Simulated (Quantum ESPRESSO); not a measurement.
# ZnS under biaxial strain, [111] free

How do the gap, the valleys and the masses of ZnS change in a film strained to its substrate, grown along [111]? The cell was relaxed beforehand at this level; its volume lies 2.0 % over that of the starting entry.

Method: DFT PBE, scalar-relativistic, plane waves, GBRV ultrasoft pseudopotentials, in Quantum ESPRESSO 7.5.

The database entry behind the starting cell differs from later determinations by our own check (about 0.1 % short), so it need not match the best structure at ambient conditions.

**1. The starting structure**

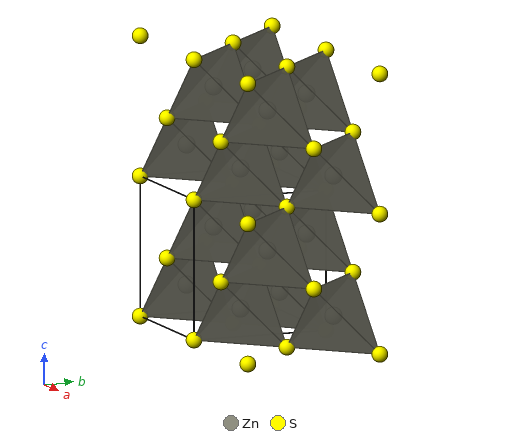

The starting structure, seen slightly off an axis (zinc grey, sulfur yellow). 2×1×2 cells are drawn. This picture shows the conventional cell, with its axes. Bonds to atoms that aren't drawn are left out. Some periodic images of atoms are drawn too.

Coordinates:

```cif
data_structure
_symmetry_space_group_name_H-M 'P 1'
_symmetry_Int_Tables_number 1
_cell_length_a 3.8461
_cell_length_b 3.8461
_cell_length_c 3.8461
_cell_angle_alpha 60.000
_cell_angle_beta 60.000
_cell_angle_gamma 60.000
_cell_volume 40.23
loop_
_atom_site_label
_atom_site_type_symbol
_atom_site_fract_x
_atom_site_fract_y
_atom_site_fract_z
_atom_site_occupancy
Zn1 Zn 0.75000 0.75000 0.75000 1
S2 S 0.00000 0.00000 0.00000 1
```

**2. Ground state**

The ground state of the cell from which the strained cells are made.

Contents of scf.in:

```
 &control
    calculation='scf',
    prefix='x',
    outdir='./tmp',
    pseudo_dir='./pseudo',
    tprnfor=.true.,
    tstress=.true.,
 /
 &system
    ibrav=0,
    nat=2,
    ntyp=2,
    ecutwfc=45.0,
    ecutrho=270.0,
    occupations='fixed',
    nbnd=15,
 /
 &electrons
    conv_thr=1.0d-12,
    mixing_beta=0.7,
    electron_maxstep=100,
 /
ATOMIC_SPECIES
 Zn     65.3800  Zn.upf
 S      32.0600  S.upf
CELL_PARAMETERS angstrom
     0.000000000    2.719595411    2.719595411
     2.719595411    0.000000000    2.719595411
     2.719595411    2.719595411    0.000000000
ATOMIC_POSITIONS crystal
 Zn     0.750000000   0.750000000   0.750000000
 S      0.000000000   0.000000000   0.000000000
K_POINTS automatic
 8 8 8 0 0 0
```

Started as:

```sh
OMP_NUM_THREADS=1 mpirun -n 4 pw.x -nk 4 -in scf.in > scf.out
```

Log:

```text
Program PWSCF v.7.5

     This program is part of the open-source Quantum ESPRESSO suite
     for quantum simulation of materials; please cite
         "P. Giannozzi et al., J. Phys.:Condens. Matter 21 395502 (2009);
         "P. Giannozzi et al., J. Phys.:Condens. Matter 29 465901 (2017);
         "P. Giannozzi et al., J. Chem. Phys. 152 154105 (2020);
     in publications or presentations arising from this work. More details at

     Message from routine setup:
[...]
Total force =     0.000000     Total SCF correction =     0.000000

     Computing stress (Cartesian axis) and pressure

          total   stress  (Ry/bohr**3)                   (kbar)     P=       -0.34
  -0.00000230   0.00000000   0.00000000           -0.34        0.00        0.00
   0.00000000  -0.00000230   0.00000000            0.00       -0.34        0.00
   0.00000000  -0.00000000  -0.00000230            0.00       -0.00       -0.34

     Writing all to output data dir ./tmp/x.save/ :
     XML data file, charge density, pseudopotentials, collected wavefunctions

   JOB DONE.
[key lines of the parts left out:]
!    total energy              =    -485.77105071 Ry
convergence has been achieved in  12 iterations
```

It took 4.6 s on 4 MPI ranks of Arm Neoverse V2, shared host; peak memory 0.08 GiB.

Numbers from this step:

| Quantity | Value |
| --- | --- |
| free energy | -6609.2518 eV |
| energy per atom | -3304.6259 eV |
| volume per atom | 20.11 Å³ |
| pressure | -0.034 GPa |
| gap on the ground-state mesh | 2.021 eV |

At this level the gap is 2.02 eV on the k-mesh of the self-consistent run, which can miss the band edges.

**3. Cell, strain +0 %**

The unstrained member of the series.

Contents of relax.in:

```
 &control
    calculation='relax',
    prefix='x',
    outdir='./tmp',
    pseudo_dir='./pseudo',
    tprnfor=.true.,
    tstress=.true.,
    forc_conv_thr=1.5d-04,
    etot_conv_thr=1.0d-06,
    nstep=40,
 /
 &system
    ibrav=0,
    nat=2,
    ntyp=2,
    ecutwfc=45.0,
    ecutrho=270.0,
    occupations='smearing',
    smearing='gaussian',
    degauss=0.001,
 /
 &electrons
    conv_thr=1.0d-10,
    mixing_beta=0.7,
    electron_maxstep=100,
 /
 &ions
 /
ATOMIC_SPECIES
 Zn     65.3800  Zn.upf
 S      32.0600  S.upf
CELL_PARAMETERS angstrom
    -0.000326351    2.719269060    2.719269060
     2.719269060   -0.000326351    2.719269060
     2.719269060    2.719269060   -0.000326351
ATOMIC_POSITIONS crystal
 Zn     0.750000000   0.750000000   0.750000000
 S      0.000000000   0.000000000   0.000000000
K_POINTS automatic
 8 8 8 0 0 0
```

Started as:

```sh
OMP_NUM_THREADS=1 mpirun -n 4 pw.x -nk 4 -in relax.in > relax.out
```

Log:

```text
[banner, memory and clock lines left out]
Program PWSCF v.7.5

     Message from routine setup:
     using ibrav=0 with symmetry is DISCOURAGED, use correct ibrav instead

     G-vector sticks info

     bravais-lattice index     =            0
     lattice parameter (alat)  =       7.2672  a.u.
     unit-cell volume          =     271.4322 (a.u.)^3
     number of atoms/cell      =            2
     number of atomic types    =            2
[...]
Gradient error          =      2.4E-05 Ry/Bohr

     bfgs converged in   1 scf cycles and   0 bfgs steps
     (criteria: energy <  1.0E-06 Ry, force <  1.5E-04 Ry/Bohr)

     End of BFGS Geometry Optimization

     Final energy             =    -485.7710485677 Ry
Begin final coordinates

ATOMIC_POSITIONS (crystal)
Zn               0.7500000000        0.7500000000        0.7500000000
S                0.0000000000        0.0000000000        0.0000000000
End final coordinates

     XML data file, charge density, pseudopotentials, collected wavefunctions
[key lines of the parts left out:]
!    total energy              =    -485.77104857 Ry
the Fermi energy is     7.7336 ev
convergence has been achieved in   9 iterations
```

Wall time 6.6 s (4 MPI ranks); peak memory 0.08 GiB; 26 s of CPU time.

Hardly anything moved in the relaxation; the energy changed by under 0.2 meV an atom.

The pressure is -0.03 GPa.

**4. Band edges, strain +0 %**

Central differences along 13 directions give the curvature at each extremum. Two step lengths are used, which the caption names.

Contents of bands.in:

```
 &control
  verbosity = 'high'
    calculation='bands',
    prefix='x',
    outdir='./tmp',
    pseudo_dir='./pseudo',
 /
 &system
  nbnd = 21
    ibrav=0,
    nat=2,
    ntyp=2,
    ecutwfc=45.0,
    ecutrho=270.0,
    occupations='smearing',
    smearing='gaussian',
    degauss=0.001,
 /
 &electrons
  diago_full_acc = .true.
  diago_thr_init = 1.0d-9
    conv_thr=1.0d-10,
    mixing_beta=0.7,
    electron_maxstep=100,
 /
 ATOMIC_SPECIES
 Zn     65.3800  Zn.upf
 S      32.0600  S.upf
CELL_PARAMETERS angstrom
    -0.000326351    2.719269060    2.719269060
     2.719269060   -0.000326351    2.719269060
     2.719269060    2.719269060   -0.000326351
ATOMIC_POSITIONS crystal
 Zn     0.750000000   0.750000000   0.750000000
 S      0.000000000   0.000000000   0.000000000
K_POINTS crystal
 106
   0.000000000  0.000000000  0.000000000 1
  -0.000000416  0.003462281  0.003462281 1
   0.003462281 -0.000000416  0.003462281 1
   0.003462281  0.003462281 -0.000000416 1
   0.002447908  0.002447908  0.004896405 1
  -0.002448496  0.002448496  0.000000000 1
   0.002447908  0.004896405  0.002447908 1
  -0.002448496  0.000000000  0.002448496 1
      [... 98 more points cut here ...]
```

Started as:

```sh
OMP_NUM_THREADS=1 mpirun -n 4 pw.x -nk 4 -in bands.in > bands.out
```

Log:

```text
[banner, memory and clock lines left out]
Program PWSCF v.7.5

     Atomic positions and unit cell read from directory:
     ./tmp/x.save/

     Message from routine setup:
     using ibrav=0 with symmetry is DISCOURAGED, use correct ibrav instead

     G-vector sticks info

     bravais-lattice index     =            0
     lattice parameter (alat)  =       7.2672  a.u.
     unit-cell volume          =     271.4322 (a.u.)^3
     number of atoms/cell      =            2
     number of atomic types    =            2
     number of electrons       =        26.00
[...]
12.8678  18.0884  18.0905  18.2507  20.9663

          k =-0.0000 0.0049-0.0000 (  1411 PWs)   bands (ev):

[...]
12.8678  18.0884  18.0905  18.2507  20.9663

          k =-0.0000-0.0000 0.0049 (  1411 PWs)   bands (ev):

[...]
12.8678  18.0884  18.0905  18.2507  20.9664

     [... levels at further points cut ...]
          k = 0.0106-0.0106-0.0106 (  1405 PWs)   bands (ev):

  -118.3488 -72.5181 -72.5181 -72.5180  -6.5282   0.2230   0.2232   0.2233
     0.7005   0.7005   6.4594   6.4808   6.4814   8.5248  12.8618  12.8691
    12.8714  18.0776  18.0776  18.2651  20.9476

     XML data file, pseudopotentials, collected wavefunctions
```

Run time: 6.4 s. Hardware: 4 MPI ranks; peak memory 0.08 GiB; 25 s of CPU time.

Principal masses from central differences at 0.008 and 0.03 1/Å; none where several bands meet, where no mass tensor could be fitted or where the gap at the point is too small for a parabola; 0.04 and 0.08 1/Å away from Γ, extrapolated to zero step, since the plane-wave count jumps with k. Band extrema:

```csv
band,point,k1,k2,k3,valleys in the zone,degeneracy,E - E_VBM (eV),direct gap there (eV),m1 (m_e),m2 (m_e),m3 (m_e),DOS mass of one valley (m_e),conductivity mass (m_e),non-parabolicity (1/eV)
conduction,Γ,0,0,0,1,1,2.021,2.021,0.167,0.167,0.167,0.167,0.167,-
valence,Γ,0,0,0,1,3,0,2.021,-,-,-,-,-,-
```

The gap is 2.021 eV. Spin–orbit coupling, left out, would remix the top valence bands.

**5. Cell, strain -0.5 %**

The strain in the plane is imposed. The free axis is adjusted in a few runs until its stress vanishes, with the ions relaxed where symmetry leaves them free; the last run is shown.

The cell differs from the one that the last finished run ended in (α 60.0 → 59.7°, β 60.0 → 59.7°, γ 60.0 → 59.7°; other edges change by under 0.2 %).

Changes to relax.in since step 3:

```diff
@@ -32,5 +32,5 @@
 CELL_PARAMETERS angstrom
-    -0.000326351    2.719269060    2.719269060
-     2.719269060   -0.000326351    2.719269060
-     2.719269060    2.719269060   -0.000326351
+     0.014190245    2.720187678    2.720187678
+     2.720187678    0.014190245    2.720187678
+     2.720187678    2.720187678    0.014190245
 ATOMIC_POSITIONS crystal
```

Started as:

```sh
OMP_NUM_THREADS=1 mpirun -n 4 pw.x -nk 4 -in relax.in > relax.out
```

Log:

```text
[banner, memory and clock lines left out]
Program PWSCF v.7.5

     Message from routine setup:
     using ibrav=0 with symmetry is DISCOURAGED, use correct ibrav instead

     G-vector sticks info

     bravais-lattice index     =            0
     lattice parameter (alat)  =       7.2697  a.u.
     unit-cell volume          =     269.5327 (a.u.)^3
     number of atoms/cell      =            2
     number of atomic types    =            2
[...]
bfgs converged in   5 scf cycles and   4 bfgs steps
     (criteria: energy <  1.0E-06 Ry, force <  1.5E-04 Ry/Bohr)

     End of BFGS Geometry Optimization

     Final energy             =    -485.7709406856 Ry

     File ./tmp/x.bfgs deleted, as requested
Begin final coordinates

ATOMIC_POSITIONS (crystal)
Zn               0.7504542168        0.7504542168        0.7504542168
S               -0.0004542168       -0.0004542168       -0.0004542168
End final coordinates

     XML data file, charge density, pseudopotentials, collected wavefunctions
[key lines of the parts left out:]
!    total energy              =    -485.77094069 Ry
the Fermi energy is     7.8749 ev
convergence has been achieved in   6 iterations
```

Elapsed: 22 s, on 4 MPI ranks; peak memory 0.11 GiB.

No atom moved by 0.005 Å in the relaxation.

With a free strain of +0.28 %, built into this cell, the stress on the free axis is gone.

**6. Band edges, strain -0.5 %**

Contents of bands.in:

```
 &control
  verbosity = 'high'
    calculation='bands',
    prefix='x',
    outdir='./tmp',
    pseudo_dir='./pseudo',
 /
 &system
  nbnd = 21
    ibrav=0,
    nat=2,
    ntyp=2,
    ecutwfc=45.0,
    ecutrho=270.0,
    occupations='smearing',
    smearing='gaussian',
    degauss=0.001,
 /
 &electrons
  diago_full_acc = .true.
  diago_thr_init = 1.0d-9
    conv_thr=1.0d-10,
    mixing_beta=0.7,
    electron_maxstep=100,
 /
 ATOMIC_SPECIES
 Zn     65.3800  Zn.upf
 S      32.0600  S.upf
CELL_PARAMETERS angstrom
     0.014190245    2.720187678    2.720187678
     2.720187678    0.014190245    2.720187678
     2.720187678    2.720187678    0.014190245
ATOMIC_POSITIONS crystal
 Zn     0.750454217   0.750454217   0.750454217
 S     -0.000454217  -0.000454217  -0.000454217
K_POINTS crystal
 106
   0.000000000  0.000000000  0.000000000 1
   0.000018068  0.003463451  0.003463451 1
   0.003463451  0.000018068  0.003463451 1
   0.003463451  0.003463451  0.000018068 1
   0.002461805  0.002461805  0.004898059 1
  -0.002436254  0.002436254  0.000000000 1
   0.002461805  0.004898059  0.002461805 1
  -0.002436254  0.000000000  0.002436254 1
      [... 98 more points cut here ...]
```

Started as:

```sh
OMP_NUM_THREADS=1 mpirun -n 4 pw.x -nk 4 -in bands.in > bands.out
```

Log:

```text
[banner, memory and clock lines left out]
Program PWSCF v.7.5

     Atomic positions and unit cell read from directory:
     ./tmp/x.save/

     Message from routine setup:
     using ibrav=0 with symmetry is DISCOURAGED, use correct ibrav instead

     G-vector sticks info

     bravais-lattice index     =            0
     lattice parameter (alat)  =       7.2697  a.u.
     unit-cell volume          =     269.5327 (a.u.)^3
     number of atoms/cell      =            2
     number of atomic types    =            2
     number of electrons       =        26.00
[...]
12.9919  18.1922  18.1943  18.3868  21.0693

          k = 0.0000 0.0049 0.0000 (  1379 PWs)   bands (ev):

[...]
12.9919  18.1922  18.1943  18.3868  21.0693

          k = 0.0000 0.0000 0.0049 (  1379 PWs)   bands (ev):

[...]
12.9919  18.1922  18.1943  18.3868  21.0693

     [... levels at further points cut ...]
          k = 0.0106-0.0106-0.0106 (  1383 PWs)   bands (ev):

  -118.2691 -72.4383 -72.4383 -72.4381  -6.4798   0.2901   0.2947   0.2950
     0.7788   0.7788   6.5458   6.5737   6.5909   8.6497  12.8958  12.9886
    12.9954  18.1810  18.1815  18.4012  21.0709

     XML data file, pseudopotentials, collected wavefunctions
```

Elapsed: 6.2 s, on 4 MPI ranks; peak memory 0.11 GiB.

Principal masses from central differences at 0.008 and 0.03 1/Å; none where several bands meet, where no mass tensor could be fitted or where the gap at the point is too small for a parabola; 0.04 and 0.08 1/Å away from Γ, extrapolated to zero step, since the plane-wave count jumps with k. Band extrema:

```csv
band,point,k1,k2,k3,valleys in the zone,degeneracy,E - E_VBM (eV),direct gap there (eV),m1 (m_e),m2 (m_e),m3 (m_e),DOS mass of one valley (m_e),conductivity mass (m_e),non-parabolicity (1/eV)
conduction,Γ,0,0,0,1,1,2.037,2.037,0.165,0.171,0.171,0.169,0.169,-
valence,Γ,0,0,0,1,2,0,2.037,-,-,-,-,-,-
```

The gap is 2.037 eV, +16 meV against the first member of the series.

**7. Cell, strain +0.5 %**

The cell differs from the one that the last finished run ended in (α 59.7 → 60.4°, β 59.7 → 60.4°, γ 59.7 → 60.4°; other edges change by under 0.2 %).

Changes to relax.in since step 5:

```diff
@@ -32,5 +32,5 @@
 CELL_PARAMETERS angstrom
-     0.014190245    2.720187678    2.720187678
-     2.720187678    0.014190245    2.720187678
-     2.720187678    2.720187678    0.014190245
+    -0.014794599    2.718398789    2.718398789
+     2.718398789   -0.014794599    2.718398789
+     2.718398789    2.718398789   -0.014794599
 ATOMIC_POSITIONS crystal
```

Started as:

```sh
OMP_NUM_THREADS=1 mpirun -n 4 pw.x -nk 4 -in relax.in > relax.out
```

Log:

```text
[banner, memory and clock lines left out]
Program PWSCF v.7.5

     Message from routine setup:
     using ibrav=0 with symmetry is DISCOURAGED, use correct ibrav instead

     G-vector sticks info

     bravais-lattice index     =            0
     lattice parameter (alat)  =       7.2649  a.u.
     unit-cell volume          =     273.3362 (a.u.)^3
     number of atoms/cell      =            2
     number of atomic types    =            2
[...]
bfgs converged in   5 scf cycles and   4 bfgs steps
     (criteria: energy <  1.0E-06 Ry, force <  1.5E-04 Ry/Bohr)

     End of BFGS Geometry Optimization

     Final energy             =    -485.7710134579 Ry

     File ./tmp/x.bfgs deleted, as requested
Begin final coordinates

ATOMIC_POSITIONS (crystal)
Zn               0.7495421050        0.7495421050        0.7495421050
S                0.0004578950        0.0004578950        0.0004578950
End final coordinates

     XML data file, charge density, pseudopotentials, collected wavefunctions
[key lines of the parts left out:]
!    total energy              =    -485.77101346 Ry
the Fermi energy is     7.5957 ev
convergence has been achieved in   6 iterations
```

Elapsed: 22 s, on 4 MPI ranks; peak memory 0.13 GiB.

Hardly anything moved in the relaxation; the energy changed by under 0.2 meV an atom.

With a free strain of -0.32 %, built into this cell, the stress on the free axis is gone.

**8. Band edges, strain +0.5 %**

Contents of bands.in:

```
 &control
  verbosity = 'high'
    calculation='bands',
    prefix='x',
    outdir='./tmp',
    pseudo_dir='./pseudo',
 /
 &system
  nbnd = 21
    ibrav=0,
    nat=2,
    ntyp=2,
    ecutwfc=45.0,
    ecutrho=270.0,
    occupations='smearing',
    smearing='gaussian',
    degauss=0.001,
 /
 &electrons
  diago_full_acc = .true.
  diago_thr_init = 1.0d-9
    conv_thr=1.0d-10,
    mixing_beta=0.7,
    electron_maxstep=100,
 /
 ATOMIC_SPECIES
 Zn     65.3800  Zn.upf
 S      32.0600  S.upf
CELL_PARAMETERS angstrom
    -0.014794599    2.718398789    2.718398789
     2.718398789   -0.014794599    2.718398789
     2.718398789    2.718398789   -0.014794599
ATOMIC_POSITIONS crystal
 Zn     0.749542105   0.749542105   0.749542105
 S      0.000457895   0.000457895   0.000457895
K_POINTS crystal
 106
   0.000000000  0.000000000  0.000000000 1
  -0.000018837  0.003461173  0.003461173 1
   0.003461173 -0.000018837  0.003461173 1
   0.003461173  0.003461173 -0.000018837 1
   0.002434099  0.002434099  0.004894838 1
  -0.002460739  0.002460739  0.000000000 1
   0.002434099  0.004894838  0.002434099 1
  -0.002460739  0.000000000  0.002460739 1
      [... 98 more points cut here ...]
```

Started as:

```sh
OMP_NUM_THREADS=1 mpirun -n 4 pw.x -nk 4 -in bands.in > bands.out
```

Log:

```text
[banner, memory and clock lines left out]
Program PWSCF v.7.5

     Atomic positions and unit cell read from directory:
     ./tmp/x.save/

     Message from routine setup:
     using ibrav=0 with symmetry is DISCOURAGED, use correct ibrav instead

     G-vector sticks info

     bravais-lattice index     =            0
     lattice parameter (alat)  =       7.2649  a.u.
     unit-cell volume          =     273.3362 (a.u.)^3
     number of atoms/cell      =            2
     number of atomic types    =            2
     number of electrons       =        26.00
[...]
12.8461  17.9865  17.9886  18.1171  20.8390

          k = 0.0000 0.0049 0.0000 (  1411 PWs)   bands (ev):

[...]
12.8461  17.9865  17.9886  18.1171  20.8391

          k = 0.0000 0.0000 0.0049 (  1411 PWs)   bands (ev):

[...]
12.8461  17.9865  17.9886  18.1171  20.8393

     [... levels at further points cut ...]
          k = 0.0106-0.0106-0.0106 (  1407 PWs)   bands (ev):

  -118.4277 -72.5972 -72.5970 -72.5970  -6.5758   0.1522   0.1525   0.1568
     0.6229   0.6229   6.3526   6.3727   6.4110   8.3991  12.7389  12.7454
    12.8490  17.9756  17.9760  18.1314  20.8223

     XML data file, pseudopotentials, collected wavefunctions
```

Run time: 6.4 s. Hardware: 4 MPI ranks; peak memory 0.13 GiB; 25 s of CPU time.

Principal masses from central differences at 0.008 and 0.03 1/Å; none where several bands meet, where no mass tensor could be fitted or where the gap at the point is too small for a parabola; 0.04 and 0.08 1/Å away from Γ, extrapolated to zero step, since the plane-wave count jumps with k; none for the valence maximum, since another band lies close below it and the curvature changes within a few kT or between the two step lengths. Band extrema:

```csv
band,point,k1,k2,k3,valleys in the zone,degeneracy,E - E_VBM (eV),direct gap there (eV),m1 (m_e),m2 (m_e),m3 (m_e),DOS mass of one valley (m_e),conductivity mass (m_e),non-parabolicity (1/eV)
conduction,Γ,0,0,0,1,1,1.964,1.964,0.164,0.164,0.169,0.166,0.166,-
valence,Γ,0,0,0,1,1,0,1.964,-,-,-,-,-,-
```

The gap is 1.964 eV, -57 meV against the first member of the series.

(Continued in part 2 of 3.)

[Launcher and loader lines and one remark on files are left out of these logs.]

[Logs are printed without paths, hosts, clocks, repeated set-up lines and the standing remarks that a program may print on its own settings, such as how far it seeks lower states.]

[Hosts, paths, dates, database ids (printed as entryN), source tags and the programs' standing remarks are cut or masked in the printed files.]
